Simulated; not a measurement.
**Single-point calculation, with input and output: GaAs**

GaAs (slab, 8 atoms in the cell), computed with DFT, PBEsol, plane waves, PAW, no spin polarisation.

The structure derives from a Materials Project entry. Figures and captions count atoms from 1; the log counts them from 0 in places.

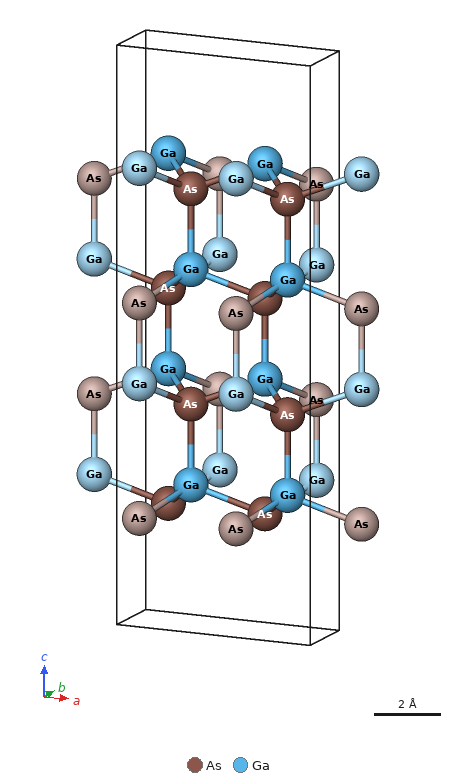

Fig. 1: The input geometry (ball-and-stick view of the 2 × 1 repeat of the cell, with the vacuum cut short, seen slightly off an axis; neighbours outside the cell are drawn fainter). Near neighbours in the crystal (not all of them lie inside the picture): As has 3 Ga at 2.45 Å; Ga has 4 As at 2.45 to 2.46 Å; As has 4 Ga at 2.45 to 2.46 Å; Ga has 3 As at 2.45 Å.

### Input file
```yaml
crystal:
  lattice:
    - [3.9890780711, 0.0, 0.0]
    - [-1.9945390356, 3.4546429473, 0.0]
    - [0.0, 0.0, 25.6930325844]
  atoms:
    - { symbol: As, position: [0.3333333333, 0.6666666667, 0.2919079317] }
    - { symbol: Ga, position: [0.6666666667, 0.3333333333, 0.3241551396] }
    - { symbol: As, position: [0.6666666667, 0.3333333333, 0.4198869079] }
    - { symbol: Ga, position: [0.3333333333, 0.6666666667, 0.4521341159] }
    - { symbol: As, position: [0.3333333333, 0.6666666667, 0.5478658841] }
    - { symbol: Ga, position: [0.6666666667, 0.3333333333, 0.5801130921] }
    - { symbol: As, position: [0.6666666667, 0.3333333333, 0.6758448604] }
    - { symbol: Ga, position: [0.3333333333, 0.6666666667, 0.7080920683] }
basis:
  ecutwfc: 420
kpoints:
  mp_grid: { grid: [9, 9, 1] }
hamiltonian:
  xc: pbesol
scf:
  occupations: { method: gaussian, width: 0.05 }
  eigensolver: { kind: davidson }
output:
  forces: true
  eigenvalues: true
  stress: true
efield:
  axis: 3
  dipole_correction: true
  ramp_width: 0.04
```

Run on 1 thread of Intel Xeon @ 2.50GHz (Skylake/Cascade Lake), 32 GiB of memory available, shared host.

Launch command:
```bash
dft run input.yaml --threads 1 --pin off --max-ram 2560MiB --backend cpu --events-out ev --progress --plain --runs-dir out
```

### Log
```
Engine: dft, x86_64-unknown-linux-gnu
Pseudopotentials: kind: paw
Pseudopotential: As, paw, valence charge 15, recommended cutoff 420 eV (normal), As.paw
Pseudopotential: Ga, paw, valence charge 13, recommended cutoff 420 eV (normal), Ga.paw
Functional definition: PBEsol
  exchange = pbesol_x
  correlation = pbesol_c
Crystal: 8 atoms, lattice volume = 354.072 Å³
Basis set: ecut = 420 eV, 7009 PW (Γ), exchange–correlation on 54×54×360 points (8 copies of the dense FFT grid, shifted against one another)
Bands: 68, of which v1, the nominal top of the filled ones, is band 56 counted from 1 (55 counted from 0)
Symmetry: 6 space group operations
Space group: P3m1 (ITA 156), of the structure as read, at distance tolerance 7.1e-5 Å
k-points: 12 of 81 (time reversal used)
Non-local potential: As, projectors of the file, l = 0: 2, l = 1: 2, l = 2: 3, l = 3: 1
Non-local potential: Ga, projectors of the file, l = 0: 2, l = 1: 2, l = 2: 3, l = 3: 1
PAW form: soft (Blöchl's): semilocal exchange-correlation on the pseudo side does not see the compensation charge
PAW frozen core: As, regenerated for the run's functional, and the local potential with it (the file was generated under x = pbe(κ = 0.804, μ = 0.2195149727645171), c = pbe(β = 0.06672455060314922))
PAW frozen core: Ga, regenerated for the run's functional, and the local potential with it (the file was generated under x = pbe(κ = 0.804, μ = 0.2195149727645171), c = pbe(β = 0.06672455060314922))
PAW one-centre angular grid: As, 590 points (default); XC on 64 Gauss nodes
PAW one-centre angular grid: Ga, 590 points (default); XC on 64 Gauss nodes
Initial density: superposition of atomic densities (neutral atoms: chi_scale 0, normalization atom), corrected by the library's trained network
Initial wavefunctions: pseudopotential atomic-orbital guess
Functional: x = pbesol(κ = 0.804, μ = 0.12345679012345678), c = pbesol(β = 0.046)
SCF iter   1: F=—  HF=-34225.138712 eV  |F-HF|=—  |Δ(HF+E_count)|=         —  Δρ=3.10e-3  dr2=4.62e-1  ethr=1.77e-3  p=0.166 e·Å  D=8.49e-2 V/Å  ΔV_dip=-2.18 eV  dr2_dipole=2.77e-1  V_vac-E_F(+/−)=3.67/5.85 eV  ⟨swp⟩=13.8  Hψ=3595  notcnv=0  reapply=1
efield: sawtooth ramp at fractional position 0.9800 (placed from the atoms, in the widest stretch of the axis that holds none; the zero of the levels goes with the place), width 0.0400; the density the first Hamiltonian is built on has a dipole p = 0.166 e·Å; the dipole correction subtracts the counter field D = 8.49e-2 V/Å, which shifts the + side's vacuum level by -2.18 eV against the − side's; the planar-averaged density in the ramp window peaks in size at 4.7e-5 e/Å³
preconditioner: auto → LDOS  [insulator: Δε(μ)=0.113 eV  Ē_g=14.150 eV  σ=0.050 eV  W_gap=0.64  n_scr=84 (ndim 8)  ℏωp=16.7 eV  f_vac=0.472  D(μ)=3.70/eV (n_scr^D=10)  ε∞_Penn≈2.4  β→1.0]
SCF iter   2: F=—  HF=-34225.127024 eV  |F-HF|=—  |Δ(HF+E_count)|=   1.17e-2  Δρ=2.24e-3  dr2=3.43e-1  ethr=4.13e-4  p=0.171 e·Å  D=8.75e-2 V/Å  ΔV_dip=-2.25 eV  dr2_dipole=2.88e-1  V_vac-E_F(+/−)=3.64/5.89 eV  ⟨swp⟩=6.2  Hψ=1891  notcnv=0  defer=16
iter 3 solved again at ethr=2.23e-6 eV; its pass at ethr=3.06e-4 eV (dr2=2.50e-3 eV) is discarded
SCF iter   3: F=—  HF=-34225.119494 eV  |F-HF|=—  |Δ(HF+E_count)|=   7.53e-3  Δρ=4.79e-4  dr2=2.77e-3  ethr=2.23e-6  p=0.167 e·Å  D=8.51e-2 V/Å  ΔV_dip=-2.19 eV  dr2_dipole=2.15e-5  V_vac-E_F(+/−)=3.68/5.86 eV  ⟨swp⟩=5.0  Hψ=3849  notcnv=0  defer=6
SCF iter   4: F=—  HF=-34225.119428 eV  |F-HF|=—  |Δ(HF+E_count)|=   6.60e-5  Δρ=3.73e-4  dr2=1.12e-3  ethr=2.23e-6  p=0.165 e·Å  D=8.42e-2 V/Å  ΔV_dip=-2.16 eV  dr2_dipole=8.03e-4  V_vac-E_F(+/−)=3.69/5.86 eV  ⟨swp⟩=4.6  Hψ=1969  notcnv=0
SCF iter   5: F=—  HF=-34225.119212 eV  |F-HF|=—  |Δ(HF+E_count)|=   2.16e-4  Δρ=1.58e-4  dr2=7.58e-4  ethr=1.00e-6  p=0.164 e·Å  D=8.39e-2 V/Å  ΔV_dip=-2.16 eV  dr2_dipole=7.11e-4  V_vac-E_F(+/−)=3.70/5.85 eV  ⟨swp⟩=4.0  Hψ=1772  notcnv=0
SCF iter   6: F=—  HF=-34225.119205 eV  |F-HF|=—  |Δ(HF+E_count)|=   6.82e-6  Δρ=7.69e-5  dr2=2.16e-4  ethr=6.76e-7  p=0.164 e·Å  D=8.36e-2 V/Å  ΔV_dip=-2.15 eV  dr2_dipole=1.94e-4  V_vac-E_F(+/−)=3.70/5.85 eV  ⟨swp⟩=2.0  Hψ=1492  notcnv=0
SCF iter   7: F=—  HF=-34225.119204 eV  |F-HF|=—  |Δ(HF+E_count)|=   1.20e-6  Δρ=3.35e-5  dr2=2.29e-5  ethr=1.93e-7  p=0.163 e·Å  D=8.34e-2 V/Å  ΔV_dip=-2.14 eV  dr2_dipole=8.04e-6  V_vac-E_F(+/−)=3.70/5.85 eV  ⟨swp⟩=2.2  Hψ=1495  notcnv=0
SCF iter   8: F=—  HF=-34225.119196 eV  |F-HF|=—  |Δ(HF+E_count)|=   7.78e-6  Δρ=2.84e-5  dr2=1.35e-5  ethr=2.04e-8  p=0.163 e·Å  D=8.33e-2 V/Å  ΔV_dip=-2.14 eV  dr2_dipole=5.15e-6  V_vac-E_F(+/−)=3.70/5.85 eV  ⟨swp⟩=4.0  Hψ=1887  notcnv=0
SCF iter   9: F=—  HF=-34225.119195 eV  |F-HF|=—  |Δ(HF+E_count)|=   9.16e-7  Δρ=1.40e-5  dr2=4.18e-6  ethr=1.21e-8  p=0.163 e·Å  D=8.33e-2 V/Å  ΔV_dip=-2.14 eV  dr2_dipole=1.11e-7  V_vac-E_F(+/−)=3.70/5.84 eV  ⟨swp⟩=3.2  Hψ=1554  notcnv=0
SCF iter  10: F=—  HF=-34225.119195 eV  |F-HF|=—  |Δ(HF+E_count)|=   3.12e-7  Δρ=7.78e-6  dr2=1.36e-6  ethr=3.73e-9  p=0.163 e·Å  D=8.33e-2 V/Å  ΔV_dip=-2.14 eV  dr2_dipole=1.41e-8  V_vac-E_F(+/−)=3.70/5.84 eV  ⟨swp⟩=3.0  Hψ=1567  notcnv=0
SCF iter  11: F=—  HF=-34225.119195 eV  |F-HF|=—  |Δ(HF+E_count)|=  4.37e-11  Δρ=3.36e-6  dr2=2.37e-7  ethr=1.21e-9  p=0.163 e·Å  D=8.33e-2 V/Å  ΔV_dip=-2.14 eV  dr2_dipole=2.40e-9  V_vac-E_F(+/−)=3.70/5.84 eV  ⟨swp⟩=2.9  Hψ=1517  notcnv=0
SCF iter  12: F=-34225.119195 eV  HF=-34225.119195 eV  |F-HF|=3.15e-8  |Δ(HF+E_count)|=   1.18e-8  Δρ=1.72e-6  dr2=2.77e-8  ethr=2.11e-10  p=0.163 e·Å  D=8.33e-2 V/Å  ΔV_dip=-2.14 eV  dr2_dipole=9.80e-10  V_vac-E_F(+/−)=3.70/5.84 eV  ⟨swp⟩=4.0  Hψ=1910  notcnv=0
SCF 1 converged in 12 iterations: F = -34225.119195 eV  dr2 = 2.77e-8
  Residual-converged pass: ⟨swp⟩=3.1  Hψ=1933  notcnv=0  max |occ|·‖R‖ = 6.0e-6 eV (tolerance 6.7e-6 eV)  dr2=2.78e-8  dr2_onsite=1.25e-8  max |Δocc| = 2.7e-11
  greatest PAW one-centre occupation: 0.999 electrons in one spin orbital (limit 2), on the As atom at site 0 (counted from 0), in its partial waves of l = 2
```

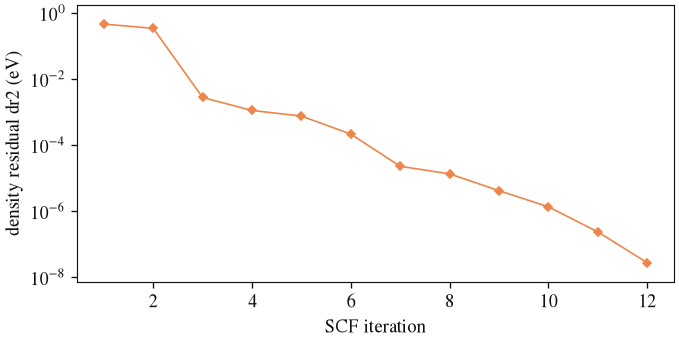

Fig. 2: Convergence of the self-consistent field: density residual dr2 against the SCF iteration. The residual falls at every step.

```
SCF converged after 12 iterations
Free energy (F): -34225.119195 eV
Harris-Foulkes:  -34225.119195 eV  (|F-HF|=3.15e-8)
Internal energy: -34225.113857 eV  (E = F + TS)
E sigma→0 (E₀):  -34225.116526 eV
Entropy (-TS):   -0.005338 eV (-0.667 meV/atom)
Fermi energy:    1.776278 eV
Dipole field:    D = 0.083218 V/Å  (p = 0.162835 e·Å, saw-weighted, corrected)
Work function:   Φ+ = 3.7047 eV   Φ− = 5.8428 eV
Levels:          The Fermi level and band energies are counted from a zero that moves with the ramp; work functions are not
--- Per-component energies (eV) ---
  E_band       = -1965.087153
  E_kinetic    = 874.660461
  E_local      = -103410.908409  (includes V_loc(G=0)·N_el)
  E_nonlocal   = -971.923160
  E_hartree    = 51402.704698
  E_xc         = -587.430464
  E_vxc        = -547.316135  (∫ρ·V_xc dr)
  E_paw        = -14966.773967  (= ΣΔE_a)
  E_vpaw       = -715.256488  (= ΣTr[D̂ρ^β])
  E_aug_tail   = -0.000463  (compensation charges beyond the density's cutoff)
  E_efield     = 0.006776  (sawtooth field / dipole correction)
  E_vefield    = 0.289348  (∫n·V_field dr)
  E_ewald      = 33427.233044
  E_core_change = 7.317626  (= ΣΔE_core)
  E_smearing   = -0.005338  (= −TS)
  E_closure    = 0.000000  (closes the sum)
  Σ components = -34225.119195   (vs F -34225.119195, Δ=0.00e0)
--- Forces (eV/Å), atoms counted from 1 ---
  atom   1  As     0.00000000    -0.00000000    -0.07457045
  atom   2  Ga    -0.00000000     0.00000000    -0.27059354
  atom   3  As     0.00000000    -0.00000000     0.44023492
  atom   4  Ga     0.00000000    -0.00000000    -0.25244767
  atom   5  As     0.00000000    -0.00000000     0.28026540
  atom   6  Ga    -0.00000000     0.00000000    -0.48012953
  atom   7  As     0.00000000    -0.00000000     0.69564973
  atom   8  Ga    -0.00000000    -0.00000000    -0.33841053
  max |Σ_I F_I| component: 1.67e-6 eV/Å
--- Stress (GPa, compression-positive) ---
       -0.301846       0.000000      -0.000000
        0.000000      -0.301846      -0.000000
       -0.000000      -0.000000       0.776540
  P = ⅓ Tr σ = 0.0576 GPa (0.576 kbar)
--- Band table (eV; the first three rows and the last of 12) ---
  k-point 0: bands = ["-34.0507", "-34.0335", "-34.0335", "-34.0097", "-34.0097", "-33.6845", "-33.6841", "-33.6841", "-33.6740", "-33.6740", "-33.3036", "-33.2997", "-33.2997", "-33.2905", "-33.2905", "-32.6680", "-32.6680", "-32.6382", "-32.6382", "-32.6313", "-13.5405", "-13.4831", "-13.4831", "-13.4216", "-13.4216", "-13.4182", "-13.3315", "-13.3315", "-13.2763", "-13.2763", "-12.9896", "-12.9103", "-12.9103", "-12.8524", "-12.8524", "-12.4262", "-12.3388", "-12.3388", "-12.2804", "-12.2804", "-11.1089", "-10.4900", "-9.8749", "-8.9676", "-4.5822", "-3.0958", "-1.2803", "0.4072", "0.4072", "0.8081", "0.9317", "0.9317", "1.4341", "1.4341", "2.2428", "2.2428", "2.3298", "2.4000", "3.0857", "3.6700", "3.8045", "5.2329", "5.2329", "5.5124", "5.8879", "5.8879", "6.3270", "6.5056"]
  k-point 1: bands = ["-34.0506", "-34.0335", "-34.0335", "-34.0097", "-34.0095", "-33.6844", "-33.6841", "-33.6839", "-33.6740", "-33.6740", "-33.3035", "-33.2998", "-33.2997", "-33.2905", "-33.2904", "-32.6680", "-32.6679", "-32.6382", "-32.6382", "-32.6312", "-13.5433", "-13.4866", "-13.4821", "-13.4230", "-13.4189", "-13.4139", "-13.3383", "-13.3295", "-13.2778", "-13.2747", "-12.9872", "-12.9165", "-12.9078", "-12.8539", "-12.8514", "-12.4230", "-12.3446", "-12.3365", "-12.2818", "-12.2791", "-10.9841", "-10.3709", "-9.7620", "-8.8536", "-4.5398", "-3.1155", "-1.4887", "-0.5865", "-0.1441", "0.1411", "0.1663", "0.7059", "1.0409", "1.2213", "1.6819", "2.0242", "2.3457", "3.2531", "3.8649", "4.2925", "4.6055", "5.0653", "5.5818", "5.6044", "5.7289", "6.2088", "6.2917", "6.5764"]
  k-point 2: bands = ["-34.0504", "-34.0337", "-34.0335", "-34.0097", "-34.0091", "-33.6844", "-33.6839", "-33.6836", "-33.6741", "-33.6738", "-33.3033", "-33.2999", "-33.2994", "-33.2906", "-33.2902", "-32.6680", "-32.6674", "-32.6383", "-32.6382", "-32.6310", "-13.5547", "-13.4886", "-13.4805", "-13.4262", "-13.4113", "-13.4089", "-13.3512", "-13.3253", "-13.2813", "-13.2698", "-12.9851", "-12.9278", "-12.9021", "-12.8575", "-12.8478", "-12.4171", "-12.3570", "-12.3315", "-12.2853", "-12.2749", "-10.6279", "-10.0335", "-9.4456", "-8.5319", "-4.5312", "-3.4187", "-2.4267", "-1.7669", "-1.4615", "-0.8072", "-0.3231", "0.2184", "0.2355", "0.7675", "1.5625", "1.7561", "1.9921", "3.4131", "3.9499", "4.3852", "4.8828", "5.6638", "5.8019", "6.2619", "6.2646", "6.5828", "7.0913", "7.1665"]
  k-point 11: bands = ["-34.0498", "-34.0339", "-34.0337", "-34.0089", "-34.0088", "-33.6838", "-33.6836", "-33.6835", "-33.6739", "-33.6739", "-33.3027", "-33.2997", "-33.2994", "-33.2902", "-33.2902", "-32.6674", "-32.6672", "-32.6385", "-32.6384", "-32.6304", "-13.5831", "-13.4842", "-13.4775", "-13.4252", "-13.4174", "-13.4016", "-13.3564", "-13.3250", "-13.2797", "-13.2644", "-12.9951", "-12.9311", "-12.8990", "-12.8560", "-12.8454", "-12.4132", "-12.3695", "-12.3296", "-12.2838", "-12.2711", "-9.2041", "-8.8931", "-8.4762", "-7.4676", "-5.1737", "-5.0239", "-4.5712", "-3.9818", "-2.8547", "-2.2411", "-1.6487", "-1.1817", "-0.8415", "-0.8377", "-0.0782", "1.5594", "2.0148", "4.2434", "4.3241", "5.2462", "5.6015", "6.0164", "7.1012", "7.2173", "7.5335", "8.0468", "8.2057", "8.4162"]
```

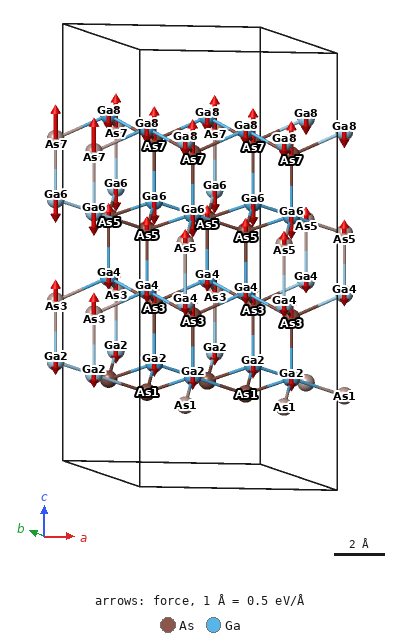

Fig. 3: Forces on the atoms as red arrows (ball-and-stick view of the 2 × 2 repeat of the cell, with the vacuum cut short, seen slightly off an axis; neighbours outside the cell are drawn fainter; atoms are numbered from 1 in the order of the input). The largest act on As7 (0.70 eV/Å); Ga6 (0.48 eV/Å); As3 (0.44 eV/Å); Ga8 (0.34 eV/Å), among others. The geometry is not a stationary point of this energy.

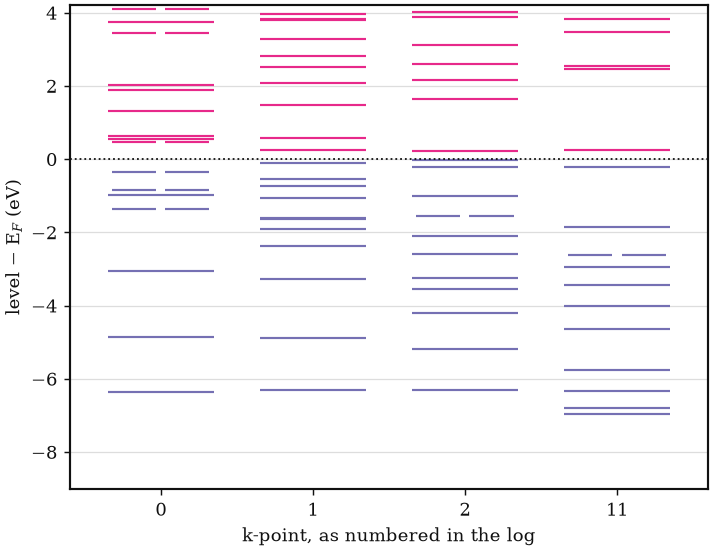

Fig. 4: Kohn–Sham levels near the Fermi level (dotted) at the few k-points that the log prints; levels within 0.02 eV of each other stand side by side. The system is metallic on the full mesh.

### Summary

- outcome: converged
- electrons treated: 112
- free energy: −34225.1192 eV
- Fermi energy: 1.776 eV
- gap on the k-point mesh: none (metallic)
- largest force (length of the vector): 0.696 eV/Å
- wall time: 40 s
- peak memory: 0.66 GiB

Settings chosen away from the usual ones: scf.eigensolver.kind set to davidson.
